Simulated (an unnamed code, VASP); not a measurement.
# BeS in two plane-wave programs, part 2 of 2

One calculation is typed for both programs; each brings its own data sets and cutoff. How far apart do they land?

VASP 6.6.1 and the unnamed code.

So far. Step 3 (VASP: band structure, PBE): The run ends at a pressure of 0.38 GPa.

## 6. VASP: band structure, r2SCAN

Level of this step: r2SCAN; plane waves and PAW (S, Be) (VASP).

Levels along a path test the potential and the projectors away from the mesh points.

Contents of INCAR:

```
SYSTEM = BeS
PREC = Accurate
ENCUT = 350
EDIFF = 1E-06
NELM = 100
ISMEAR = 0
SIGMA = 0.03
LREAL = .FALSE.
ALGO = Normal
METAGGA = R2SCAN
LASPH = .TRUE.
NBANDS = 16
LORBIT = 11
LWAVE = .FALSE.
LCHARG = .FALSE.
KPAR = 4
```

Contents of POSCAR:

```
BeS
1.0
    0.0000000000      2.4351516489      2.4351516489
    2.4351516489      0.0000000000      2.4351516489
    2.4351516489      2.4351516489      0.0000000000
S Be
1 1
Direct
    0.2500000000      0.2500000000      0.2500000000
    0.0000000000      0.0000000000      0.0000000000
```

Contents of KPOINTS:

```
Automatic mesh
0
Gamma
8 8 8
0 0 0
```

Contents of KPOINTS_OPT:

```
Line mode
10
Line-mode
Reciprocal
  0.00000000   0.00000000   0.00000000 GAMMA
  0.50000000   0.00000000   0.50000000 X

  0.50000000   0.00000000   0.50000000 X
  0.50000000   0.25000000   0.75000000 W

  0.50000000   0.25000000   0.75000000 W
  0.37500000   0.37500000   0.75000000 K

  0.37500000   0.37500000   0.75000000 K
  0.00000000   0.00000000   0.00000000 GAMMA

  0.00000000   0.00000000   0.00000000 GAMMA
  0.50000000   0.50000000   0.50000000 L

  0.50000000   0.50000000   0.50000000 L
  0.62500000   0.25000000   0.62500000 U

  0.62500000   0.25000000   0.62500000 U
  0.50000000   0.25000000   0.75000000 W

  0.50000000   0.25000000   0.75000000 W
  0.50000000   0.50000000   0.50000000 L

  0.50000000   0.50000000   0.50000000 L
  0.37500000   0.37500000   0.75000000 K

  0.62500000   0.25000000   0.62500000 U
  0.50000000   0.00000000   0.50000000 X
```

Potentials, in the order of the species: S and Be (PBE family, release 64).

Launch:

```
> mpirun -np 4 vasp_std
```

Numbers of over 12 decimals in the logs are rounded to 6 here.

The log of the run:

```text
[banner, memory and clock lines left out]
running    4 mpi-ranks, on    1 nodes
[...]
|                                                                             |
|               ----> ADVICE to this user running VASP <----                  |
|                                                                             |
|     You enforced a specific xc type in the INCAR file but a different       |
|     [... a line on the potential file left out ...]
|     I HOPE YOU KNOW WHAT YOU ARE DOING!                                     |
|                                                                             |

 LDA part: xc-table for (None), standard interpolation
 POSCAR, INCAR and KPOINTS ok, starting setup
[...]
entering main loop
       N       E                     dE             d eps       ncg     rms          rms(c)
DAV:   1     0.785351759691E+01    0.78535E+01   -0.29722E+03   944   0.322E+02
DAV:   2    -0.156447898058E+02   -0.23498E+02   -0.22745E+02  1272   0.833E+01
[...]
DAV:  10    -0.147842300068E+02   -0.76228E-04   -0.86761E-05  1040   0.561E-02    0.652E-02
DAV:  11    -0.147842317454E+02   -0.17386E-05   -0.39944E-06  1264   0.737E-03    0.265E-02
DAV:  12    -0.147842326354E+02   -0.89001E-06   -0.16508E-07   688   0.220E-03
   1 F= -.14784233E+02 E0= -.14784233E+02  d E =-.254072E-31
 Start KPOINTS_OPT (optional k-point list driver)
k-point batch [1-29\100]
       N       E                     dE             ncg
DAV:   1     0.335602557879E+03   -0.69058E+04      936
DAV:   2    -0.345156931182E+03   -0.68076E+03     1264
DAV:   3    -0.365864909621E+03   -0.20708E+02     1152
DAV:   4    -0.365941639496E+03   -0.76730E-01     1232
DAV:   5    -0.365942108020E+03   -0.46852E-03     1136
DAV:   6    -0.365942111815E+03   -0.37941E-05     1240
DAV:   7    -0.365942111849E+03   -0.34345E-07      944
[...]
k-point batch [88-100\100]
       N       E                     dE             ncg
DAV:   1     0.411577329917E+04   -0.35273E+04      416
DAV:   2     0.382000187274E+04   -0.29577E+03      568
DAV:   3     0.381186141802E+04   -0.81405E+01      528
DAV:   4     0.381182749526E+04   -0.33923E-01      536
DAV:   5     0.381182725980E+04   -0.23546E-03      544
DAV:   6     0.381182725770E+04   -0.21011E-05      528
DAV:   7     0.381182725768E+04   -0.20247E-07      496
```

Hardware: 4 MPI ranks of Intel Xeon 6975P-C (Granite Rapids), shared host.

From OUTCAR (step 6):

```text
  Total        0.0329738      0.0329738      0.0329738      0.0000000      0.0000000     -0.0000000
  in kB        1.8292463      1.8292463      1.8292463      0.0000000      0.0000000     -0.0000000
  external PRESSURE =       1.8292463 kB  Pullay stress =       0.0000000 kB

 POSITION                                       TOTAL-FORCE (eV/Angst)
 -----------------------------------------------------------------------------------
      1.21758      1.21758      1.21758        -0.000000     -0.000000     -0.000000
      0.00000      0.00000      0.00000         0.000000      0.000000      0.000000
 -----------------------------------------------------------------------------------
    total drift:                               -0.000000     -0.000000     -0.000000

  FREE ENERGIE OF THE ION-ELECTRON SYSTEM (eV)
  ---------------------------------------------------
  free  energy   TOTEN  =       -14.7842326354 eV

  energy  without entropy=      -14.7842326354  energy(sigma->0) =      -14.78423264

[... 2 parts as in an earlier step ...]

[... 1 further part left out ...]
[key lines of the parts left out:]
E-fermi :   4.0779
```

The run ends at a pressure of 0.18 GPa.

## 7. The unnamed code: band structure, r2SCAN

The same cell, functional, mesh and smearing now go to the unnamed code, which takes its cutoff from its data sets.

Contents of input.yaml:

```yaml
crystal:
  lattice:
    - [0.0, 2.4351516489, 2.4351516489]
    - [2.4351516489, 0.0, 2.4351516489]
    - [2.4351516489, 2.4351516489, 0.0]
  atoms:
    - { symbol: S, position: [0.25, 0.25, 0.25] }
    - { symbol: Be, position: [0.0, 0.0, 0.0] }
hamiltonian:
  xc: r2scan
  pseudopotentials: { kind: paw }
kpoints:
  mp_grid: { grid: [8, 8, 8] }
  band_path:
    path:
      - [0.0, 0.0, 0.0]
      - [0.16667, 0.0, 0.16667]
      - [0.33333, 0.0, 0.33333]
      - [0.5, 0.0, 0.5]
      - [0.5, 0.08333, 0.58333]
      - [0.5, 0.19444, 0.69444]
      - [0.5, 0.25, 0.75]
      - [0.45833, 0.29167, 0.75]
      - [0.40278, 0.34722, 0.75]
      - [0.375, 0.375, 0.75]
      - [0.20833, 0.20833, 0.41667]
      - [0.08333, 0.08333, 0.16667]
      - [0.0, 0.0, 0.0]
      - [0.22222, 0.22222, 0.22222]
      - [0.38889, 0.38889, 0.38889]
      - [0.51389, 0.47222, 0.51389]
      - [0.55556, 0.38889, 0.55556]
      - [0.61111, 0.27778, 0.61111]
      - [0.61111, 0.25, 0.63889]
      - [0.56944, 0.25, 0.68056]
      - [0.51389, 0.25, 0.73611]
      - [0.5, 0.27778, 0.72222]
      - [0.5, 0.38889, 0.61111]
      - [0.5, 0.47222, 0.52778]
      - [0.48611, 0.48611, 0.52778]
      - [0.43056, 0.43056, 0.63889]
      - [0.38889, 0.38889, 0.72222]
      - [0.59722, 0.19444, 0.59722]
      - [0.55556, 0.11111, 0.55556]
      - [0.5, 0.0, 0.5]
    npoints: 1
scf:
  occupations: { method: gaussian, width: 0.03 }
  n_extra_bands: 7
output:
  forces: true
  stress: true
  eigenvalues: true
  write_density: true
  write_potential: true
  elf: true
  volumetric_format: npy
```

Launch:

```
> dft run input.yaml --threads 2 --pin off --max-ram 4608MiB --backend cpu --events-out ev --progress --plain --runs-dir out
```

The log of the run:

```text
[...]
Crystal: 2 atoms, lattice volume = 28.881 Å³
Basis set: ecut = 500 eV, 725 PW (Γ), exchange–correlation on 108×108×108 points (64 copies of the dense FFT grid, shifted against one another)
Bands: 11, of which v1, the nominal top of the filled ones, is band 4 counted from 1 (3 counted from 0)
Symmetry: 24 space group operations
[...]
--- Band table (eV; the first three rows and the last of 29) ---
  k-point 0: bands = [-9.2268, 4.9868, 4.9868, 4.9868, 11.2217, 11.2217, 11.2217, 11.5588, ... 3 higher]
  k-point 1: bands = [-9.0444, 3.7882, 4.7894, 4.7894, 11.1949, 11.5857, 11.5857, 12.7977, ... 3 higher]
  k-point 2: bands = [-8.5433, 1.6458, 4.3904, 4.3904, 11.1226, 12.1366, 12.1366, 14.9720, ... 3 higher]
  k-point 28: bands = [-6.9700, 0.6301, 1.0751, 1.6369, 11.9275, 13.6663, 14.1818, 14.4005, ... 3 higher]
[key lines of the parts left out:]
SCF converged after 6 iterations
Free energy (F): -1001.596134 eV
Fermi energy:    6.782616 eV
P = ⅓ Tr σ = -0.1004 GPa (-1.004 kbar)
```

Elapsed: 2.3 s, on 2 threads of Arm Neoverse V1, shared host; peak memory 0.36 GiB.

## 8. Differences

What differs besides the data sets and the points named for the pairs above, as far as they apply: VASP keeps PBE cores, the unnamed code makes them for the functional; the cutoff is 500 eV in the unnamed code and 350 eV in VASP. Total energies have different zeros and are not compared.

Both answers:

```
                     quantity  unnamed  VASP  difference
               pressure (GPa)   -0.10   0.18       -0.28
gap over the path points (eV)   3.592  3.601      -0.009
```

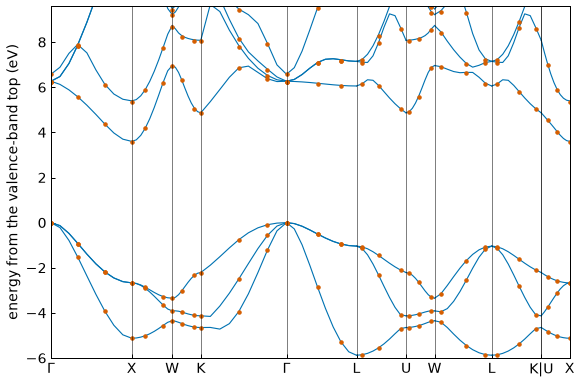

Bands from VASP (lines) and levels from the unnamed code (dots). Dots without a line are higher empty bands that the VASP plot leaves out.

Levels at points of the path, from each program's valence-band top (eV; 3 filled, then empty):

```
k (reciprocal lattice)                            unnamed                               VASP
     0.000 0.000 0.000      0.00 0.00 0.00 6.24 6.24 6.24      0.00 0.00 0.00 6.27 6.27 6.27
     0.167 0.000 0.167   -1.54 -0.93 -0.93 5.55 7.84 7.84   -1.54 -0.93 -0.93 5.57 7.88 7.88
     0.333 0.000 0.333  -3.93 -2.19 -2.19 4.35 6.10 11.07  -3.92 -2.18 -2.18 4.37 6.13 11.13
     0.500 0.000 0.500  -5.13 -2.67 -2.67 3.59 5.37 13.70  -5.12 -2.67 -2.67 3.60 5.39 13.77
     0.500 0.083 0.583  -5.02 -2.91 -2.86 4.18 5.86 12.92  -5.01 -2.91 -2.86 4.19 5.90 12.97
     0.500 0.194 0.694  -4.56 -3.66 -3.28 6.21 7.73 10.06  -4.55 -3.66 -3.28 6.23 7.77 10.09
     0.500 0.250 0.750   -4.36 -3.91 -3.35 6.94 8.68 9.20   -4.35 -3.91 -3.35 6.96 8.73 9.22
     0.458 0.292 0.750   -4.48 -3.96 -3.03 6.30 8.24 9.79   -4.47 -3.96 -3.02 6.32 8.29 9.82
     0.403 0.347 0.750  -4.63 -4.11 -2.33 5.05 8.06 10.98  -4.63 -4.11 -2.33 5.07 8.10 11.03
     0.375 0.375 0.750  -4.66 -4.13 -2.21 4.85 8.04 11.30  -4.65 -4.13 -2.21 4.87 8.08 11.36
```

Among the levels compared (up to four filled and three empty ones at each point), filled levels agree within 9 meV and empty ones within 70 meV.

## 9. Looking for the cause

An all-electron run, which needs no data sets, serves as referee.

```
                              run  difference in gap over the path points (eV)
                         as above                                      -0.0091
The unnamed code's all-electron LAPW method                                      -0.0095
```

The further unnamed-code run took 4.7 s on 2 threads of Arm Neoverse V1, shared host.

## 10. VASP: dielectric response, LDA

The response to a field tests empty states and converges slowly with the mesh.

Contents of INCAR:

```
SYSTEM = BeS
PREC = Accurate
ENCUT = 350
EDIFF = 1E-08
NELM = 100
ISMEAR = 0
SIGMA = 0.01
LREAL = .FALSE.
ALGO = Normal
GGA = CA
NBANDS = 10
LORBIT = 11
LWAVE = .FALSE.
LCHARG = .FALSE.
KPAR = 4
LEPSILON = .TRUE.
LPEAD = .TRUE.
```

POSCAR is that of step 6.

Contents of KPOINTS:

```
Automatic mesh
0
Gamma
10 10 10
0 0 0
```

Potentials, in the order of the species: S and Be (LDA family, release 64).

Launch:

```
> mpirun -np 4 vasp_std
```

The log of the run:

```text
[banner, memory and clock lines left out]
running    4 mpi-ranks, on    1 nodes
[...]
LDA part: xc-table for (Slater(with rela. corr.)+CA(PZ))
 , standard interpolation
 POSCAR, INCAR and KPOINTS ok, starting setup
[...]
entering main loop
       N       E                     dE             d eps       ncg     rms          rms(c)
DAV:   1     0.119957405731E+02    0.11996E+02   -0.31243E+03   948   0.503E+02
DAV:   2    -0.106522204320E+02   -0.22648E+02   -0.21876E+02  1266   0.950E+01
DAV:   3    -0.113519399355E+02   -0.69972E+00   -0.69901E+00  1162   0.180E+01
DAV:   4    -0.113557832170E+02   -0.38433E-02   -0.38429E-02  1192   0.149E+00
[...]
DAV:  11    -0.111231590420E+02   -0.99126E-06   -0.30268E-06  1046   0.103E-02    0.597E-03
DAV:  12    -0.111231590566E+02   -0.14558E-07   -0.69212E-08  1266   0.195E-03    0.211E-03
DAV:  13    -0.111231590566E+02   -0.52239E-10   -0.27504E-08   732   0.779E-04
   1 F= -.11123159E+02 E0= -.11123159E+02  d E =-.157938E-45
[...]
RMM:  11    -0.374621002180E+00    0.11471E-06   -0.12527E-09  5525   0.511E-05    0.131E-05
RMM:  12    -0.374620962697E+00    0.39483E-07    0.23013E-08  3092   0.327E-05    0.221E-06
 change of polarisation eV/A/(eV/A) component  2 :     0.120     0.695     0.084
 dielectric tensor                  component  2 :     0.755     5.351     0.524
 Linear response to external field, progress :
  Direction:   3
       N       E                     dE             d eps       ncg     rms          rms(c)
RMM:   1    -0.386427878668E+00   -0.38643E+00   -0.14217E+00  2054   0.274E+00
RMM:   2    -0.391766351513E+00   -0.53385E-02   -0.45182E-03  2052   0.415E-01    0.136E+00
RMM:   3    -0.360439764571E+00    0.31327E-01   -0.25945E-02  6147   0.748E-01    0.708E-01
RMM:   4    -0.367044943236E+00   -0.66052E-02   -0.10731E-02  7195   0.523E-01    0.195E-01
[...]
RMM:  10    -0.374621123465E+00    0.53543E-06   -0.52055E-09  5917   0.624E-05    0.508E-05
RMM:  11    -0.374621005092E+00    0.11837E-06   -0.12904E-08  5442   0.485E-05    0.135E-05
RMM:  12    -0.374620961285E+00    0.43808E-07   -0.51845E-08  3205   0.339E-05    0.148E-06
 change of polarisation eV/A/(eV/A) component  3 :     0.098     0.138     0.695
 dielectric tensor                  component  3 :     0.615     0.867     5.351
 Born effective charges drift removed
```

Parts of OUTCAR (step 10):

```text
  Total       -0.7648208     -0.7648208     -0.7648208     -0.0000000     -0.0000000     -0.0000000
  in kB      -42.4289472    -42.4289472    -42.4289472     -0.0000000     -0.0000000     -0.0000000
  external PRESSURE =     -42.4289472 kB  Pullay stress =       0.0000000 kB

 MACROSCOPIC STATIC DIELECTRIC TENSOR (including local field effects in DFT)
 ------------------------------------------------------
           5.351435     0.000000     0.000000
           0.000000     5.351435     0.000000
           0.000000    -0.000000     5.351435
 ------------------------------------------------------

[... 2 parts as in an earlier step ...]

[... 1 further part left out ...]
```

## 11. The unnamed code: dielectric response, LDA

The same cell, functional (in two slightly different forms) and mesh now go to the unnamed code, which takes its cutoff from its data sets.

Contents of input.yaml:

```yaml
crystal:
  lattice:
    - [0.0, 2.4351516489, 2.4351516489]
    - [2.4351516489, 0.0, 2.4351516489]
    - [2.4351516489, 2.4351516489, 0.0]
  atoms:
    - { symbol: S, position: [0.25, 0.25, 0.25] }
    - { symbol: Be, position: [0.0, 0.0, 0.0] }
hamiltonian:
  xc: lda
  pseudopotentials: { kind: paw }
kpoints:
  mp_grid: { grid: [10, 10, 10] }
scf:
  occupations: { method: fixed }
dielectric:
  method: response
```

Launch:

```
> dft run input.yaml --threads 2 --pin off --max-ram 4608MiB --backend cpu --events-out ev --progress --plain --runs-dir out
```

The log of the run:

```text
[...]
Crystal: 2 atoms, lattice volume = 28.881 Å³
Basis set: ecut = 420 eV, 537 PW (Γ), exchange–correlation on 48×48×48 points (8 copies of the dense FFT grid, shifted against one another)
Bands: 8, of which v1, the nominal top of the filled ones, is band 4 counted from 1 (3 counted from 0)
Symmetry: 24 space group operations
k-points: 171 of 1000 (irreducible under 4 space group operations, time reversal used)
[...]
site 0:
        -1.59439    0.00000   -0.00000
        -0.00000   -1.59439    0.00000
         0.00000   -0.00000   -1.59439
    site 1:
         1.59439   -0.00000    0.00000
         0.00000    1.59439   -0.00000
        -0.00000    0.00000    1.59439
  Z* charge neutrality: 1.016e-4 e pre-enforcement
  solved inside a basis spanned on kpoints, on 10×10×10 k-points, its susceptibility summed on 14×14×14: ε∞ is read to err by 1.3e-2, Z* by 6.5e-3 e (field_mesh: kpoints solves on kpoints); Z* is corrected for what the basis lacks
[key lines of the parts left out:]
SCF converged after 8 iterations
Free energy (F): -960.001061 eV
Fermi energy:    5.021592 eV
```

Run time: 11 s. Hardware: 2 threads; peak memory 0.38 GiB.

## 12. Comparison

What differs besides the data sets and the points named for the pairs above, as far as they apply: the two LDA forms differ slightly; VASP's response is taken on the typed mesh, the unnamed code refines its own for the field response alone; the unnamed code makes its cores anew for this functional, VASP keeps those of its LDA data sets. Total energies have different zeros and are not compared.

The two programs side by side:

```
                                     quantity  unnamed  VASP  difference
                                        ε∞ xx    5.35   5.35     -0.05 %
                                        ε∞ yy    5.35   5.35     -0.05 %
                                        ε∞ zz    5.35   5.35     -0.05 %
 Born charge of S1 (mean of the diagonal) (e)   -1.59  -1.60       +0.01
Born charge of Be2 (mean of the diagonal) (e)    1.59   1.60       -0.01
```

## 13. Summary of results

```json
{
 "difference in gap over the path points (band structure, PBE)": "-7.0e-4 eV",
 "difference in gap over the path points (band structure, r2SCAN)": "-0.0091 eV",
 "difference in ε∞ xx (dielectric response, LDA)": "-0.053 %"
}
```

**Reading.** The difference in gap over the path points is -0.0091 eV (band structure, r2SCAN), within the 0.08 eV picked in this series as the mark of a large difference. For band structure, PBE: the unnamed code's all-electron LAPW method cuts the difference in gap over the path points from -7.0e-4 to 4.0e-4 eV; whether that points to the cause isn't shown, since only the unnamed code's side was varied. The all-electron run, which needs no data set, lies 4.0e-4 eV from VASP and 0.0011 eV from the unnamed code's PAW result, so it sides with VASP. For band structure, r2SCAN: no further run halves the difference in gap over the path points; only the unnamed code's side was varied. The all-electron run, which needs no data set, lies 0.0095 eV from VASP and 4.0e-4 eV from the unnamed code's PAW result, so it sides with the unnamed code. 2 further runs on this material are not shown. How closely two codes agree says nothing of how well the functional describes the real material.

[Lines on the potential files, build, host, timing and source positions are cut from VASP's logs without a mark.]

[Logs are printed without paths, hosts, clocks, repeated set-up lines and the standing remarks that a program may print on its own settings, such as how far it seeks lower states.]

[Hosts, paths, dates, database ids (printed as entryN), source tags and the programs' standing remarks are cut or masked in the printed files.]
